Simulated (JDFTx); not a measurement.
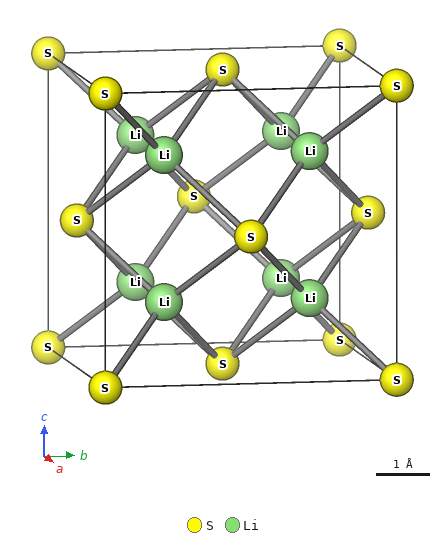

**Figure 1.** The input geometry (ball-and-stick view of the cell 4 times as large as that of the calculation, set on its symmetry axes, seen slightly off an axis). An atom can appear more than once, as a periodic image. Near neighbours in the periodic cell (some may lie outside the picture): S has 8 Li at 2.46 Å; Li has 4 S at 2.46 Å.

# Band-structure run of Li$_{2}$S

- system: Li$_{2}$S (3 atoms in the cell)
- method: Kohn-Sham DFT of a periodic cell, r2SCAN, SG15-PBE-1.2, no spin polarisation (JDFTx 1.7.0 (patched build))

The structure derives from an entry of the Crystallography Open Database.

## Input file
```
include Li2S.lattice
coords-type Lattice
include Li2S.ionpos

ion-species pseudo/S.upf
ion-species pseudo/Li.upf
elec-cutoff 40 320
elec-ex-corr mgga-x-r2scan mgga-c-r2scan
elec-smearing Fermi 0.0018374661
elec-n-bands 11
electronic-minimize nIterations 30 energyDiffThreshold 1e-06
davidson-band-ratio 1.3
forces-output-coords Cartesian
include path.kpoints
symmetries none
fix-electron-density run.$VAR

dump-name bands.$VAR
dump End Ecomponents EigStats BandEigs Kpoints Forces
```

## File Li2S.lattice
```
lattice \
    0.0000000000     5.3753259615     5.3753259615 \
    5.3753259615     0.0000000000     5.3753259615 \
    5.3753259615     5.3753259615     0.0000000000
```

## File Li2S.ionpos
```
ion S      0.0000000000     0.0000000000     0.0000000000 1
ion Li     0.7500000000     0.7500000000     0.7500000000 1
ion Li     0.2500000000     0.2500000000     0.2500000000 1
```

## File path.kpoints
```
kpoint +0.0000000000 +0.0000000000 +0.0000000000 0.020000000000
kpoint +0.0714285714 +0.0000000000 +0.0714285714 0.020000000000
kpoint +0.1428571429 +0.0000000000 +0.1428571429 0.020000000000
kpoint +0.2142857143 +0.0000000000 +0.2142857143 0.020000000000
kpoint +0.2857142857 +0.0000000000 +0.2857142857 0.020000000000
kpoint +0.3571428571 +0.0000000000 +0.3571428571 0.020000000000
kpoint +0.4285714286 +0.0000000000 +0.4285714286 0.020000000000
kpoint +0.5000000000 +0.0000000000 +0.5000000000 0.020000000000
kpoint +0.5000000000 +0.0833333333 +0.5833333333 0.020000000000
kpoint +0.5000000000 +0.1666666667 +0.6666666667 0.020000000000
kpoint +0.5000000000 +0.2500000000 +0.7500000000 0.020000000000
kpoint +0.4375000000 +0.3125000000 +0.7500000000 0.020000000000
kpoint +0.3750000000 +0.3750000000 +0.7500000000 0.020000000000
kpoint +0.3281250000 +0.3281250000 +0.6562500000 0.020000000000
kpoint +0.2812500000 +0.2812500000 +0.5625000000 0.020000000000
kpoint +0.2343750000 +0.2343750000 +0.4687500000 0.020000000000
kpoint +0.1875000000 +0.1875000000 +0.3750000000 0.020000000000
kpoint +0.1406250000 +0.1406250000 +0.2812500000 0.020000000000
kpoint +0.0937500000 +0.0937500000 +0.1875000000 0.020000000000
kpoint +0.0468750000 +0.0468750000 +0.0937500000 0.020000000000
kpoint +0.0000000000 +0.0000000000 +0.0000000000 0.020000000000
kpoint +0.0833333333 +0.0833333333 +0.0833333333 0.020000000000
kpoint +0.1666666667 +0.1666666667 +0.1666666667 0.020000000000
kpoint +0.2500000000 +0.2500000000 +0.2500000000 0.020000000000
kpoint +0.3333333333 +0.3333333333 +0.3333333333 0.020000000000
kpoint +0.4166666667 +0.4166666667 +0.4166666667 0.020000000000
kpoint +0.5000000000 +0.5000000000 +0.5000000000 0.020000000000
kpoint +0.5250000000 +0.4500000000 +0.5250000000 0.020000000000
kpoint +0.5500000000 +0.4000000000 +0.5500000000 0.020000000000
kpoint +0.5750000000 +0.3500000000 +0.5750000000 0.020000000000
kpoint +0.6000000000 +0.3000000000 +0.6000000000 0.020000000000
kpoint +0.6250000000 +0.2500000000 +0.6250000000 0.020000000000
kpoint +0.5625000000 +0.2500000000 +0.6875000000 0.020000000000
kpoint +0.5000000000 +0.2500000000 +0.7500000000 0.020000000000
kpoint +0.5000000000 +0.2916666667 +0.7083333333 0.020000000000
kpoint +0.5000000000 +0.3333333333 +0.6666666667 0.020000000000
kpoint +0.5000000000 +0.3750000000 +0.6250000000 0.020000000000
kpoint +0.5000000000 +0.4166666667 +0.5833333333 0.020000000000
kpoint +0.5000000000 +0.4583333333 +0.5416666667 0.020000000000
kpoint +0.5000000000 +0.5000000000 +0.5000000000 0.020000000000
kpoint +0.4791666667 +0.4791666667 +0.5416666667 0.020000000000
kpoint +0.4583333333 +0.4583333333 +0.5833333333 0.020000000000
kpoint +0.4375000000 +0.4375000000 +0.6250000000 0.020000000000
kpoint +0.4166666667 +0.4166666667 +0.6666666667 0.020000000000
kpoint +0.3958333333 +0.3958333333 +0.7083333333 0.020000000000
kpoint +0.3750000000 +0.3750000000 +0.7500000000 0.020000000000
kpoint +0.6250000000 +0.2500000000 +0.6250000000 0.020000000000
kpoint +0.5833333333 +0.1666666667 +0.5833333333 0.020000000000
kpoint +0.5416666667 +0.0833333333 +0.5416666667 0.020000000000
kpoint +0.5000000000 +0.0000000000 +0.5000000000 0.020000000000
```

Launched with:
```bash
jdftx -c 1 -i bands.in -o bands.out
```

## The program's output
```
*************** JDFTx 1.7.0 (patched build) ***************

Input parsed successfully to the following command list (including defaults):
[... the input with its defaults ...]

---------- Initializing the Grid ----------
R =
[            0      5.37533      5.37533  ]
[      5.37533            0      5.37533  ]
[      5.37533      5.37533            0  ]
unit cell volume = 310.631
G =
[  -0.584447   0.584447   0.584447  ]
[   0.584447  -0.584447   0.584447  ]
[   0.584447   0.584447  -0.584447  ]
Minimum fftbox size, Smin = [  64  64  64  ]
Chosen fftbox size, S = [  64  64  64  ]

---------- Initializing tighter grid for wavefunction operations ----------
R =
[            0      5.37533      5.37533  ]
[      5.37533            0      5.37533  ]
[      5.37533      5.37533            0  ]
unit cell volume = 310.631
G =
[  -0.584447   0.584447   0.584447  ]
[   0.584447  -0.584447   0.584447  ]
[   0.584447   0.584447  -0.584447  ]
Minimum fftbox size, Smin = [  44  44  44  ]
Chosen fftbox size, S = [  48  48  48  ]

---------- Exchange Correlation functional ----------
Initialized LibXC exchange functional 'Re-regularized SCAN exchange by Furness et al'
Initialized LibXC correlation functional 'Re-regularized SCAN correlation by Furness et al'

---------- Setting up pseudopotentials ----------
Width of ionic core gaussian charges (only for fluid interactions / plotting) set to 0

Reading pseudopotential file 'pseudo/S.upf':
  'S' pseudopotential, 'PBE' functional
  Generated using ONCVPSP code by D. R. Hamann
  6 valence electrons, 0 orbitals, 4 projectors, 602 radial grid points, with lMax = 1
  Core radius for overlap checks: 1.63 bohrs.

Reading pseudopotential file 'pseudo/Li.upf':
  'Li' pseudopotential, 'PBE' functional
  Generated using ONCVPSP code by D. R. Hamann
  3 valence electrons, 0 orbitals, 4 projectors, 602 radial grid points, with lMax = 1
  Core radius for overlap checks: 1.63 bohrs.

Initialized 2 species with 3 total atoms.

Folded 50 k-points by 1x1x1 to 50 k-points.

---------- Setting up k-points, bands, fillings ----------
No reducable k-points.
Computing the number of bands and number of electrons
Calculating initial fillings.
nElectrons:  12.000000   nBands: 11   nStates: 50

----- Setting up reduced wavefunction bases (one per k-point) -----
average nbasis = 3756.140 , ideal nbasis = 3753.431

---------- Setting up ewald sum ----------
Optimum gaussian width for ewald sums = 2.281849 bohr.
Real space sum over 1331 unit cells with max indices [  5  5  5  ]
Reciprocal space sum over 3375 terms with max indices [  7  7  7  ]

---------- Allocating electronic variables ----------
Reading n from file 'run.n' ... done
Reading tau from file 'run.tau' ... done
Initializing wave functions:  (No orbitals for LCAO)  bandwidth-limited random numbers

----------- Band structure minimization -------------
Minimization will be done independently for each quantum number.

---- Minimization of quantum number:     0  [ +0.0000000 +0.0000000 +0.0000000 ]  0.040000000 ----
BandDavidson: Iter:   0  Eband: +0.133313344278356
BandDavidson: Iter:   1  Eband: +0.004699410696154  dEband: -1.286139e-01
BandDavidson: Iter:   2  Eband: -0.045066093078862  dEband: -4.976550e-02
BandDavidson: Iter:   3  Eband: -0.057030151017028  dEband: -1.196406e-02
[... 748 lines of inner loops ...]
BandDavidson: Iter:  10  Eband: -0.050596384959824  dEband: -1.571949e-06
BandDavidson: Iter:  11  Eband: -0.050596928095307  dEband: -5.431355e-07
BandDavidson: Converged (dEband<1.000000e-06)
	FillingsUpdate:  mu: +0.167826025  nElectrons: 12.000000

Dumping 'bands.eigStats' ...
	eMin: -1.586631 at state 20 ( [ +0.000000 +0.000000 +0.000000 ] spin 0 )
	HOMO: +0.076259 at state 20 ( [ +0.000000 +0.000000 +0.000000 ] spin 0 )
	mu  : +0.167826
	LUMO: +0.218682 at state 49 ( [ +0.500000 +0.000000 +0.500000 ] spin 0 )
	eMax: +0.584806 at state 39 ( [ +0.500000 +0.500000 +0.500000 ] spin 0 )
	HOMO-LUMO gap: +0.142423
	Optical gap  : +0.180090 at state 20 ( [ +0.000000 +0.000000 +0.000000 ] spin 0 )
Done!
```

## Summary

| quantity | value |
| --- | --- |
| outcome | converged |
| space group (tolerance 0.01 Å) | Fm-3m (225) |
| electrons treated | 12 |
| gap on the band path | 3.88 eV |
| hardware | 1 thread of Intel Xeon (Granite Rapids), 128 GiB of memory available, shared host |
| wall time | 49 s |
| peak memory | 0.11 GiB |

## Remarks

Points of doubt noted for this run: coarse mesh; metagga forces on grid.
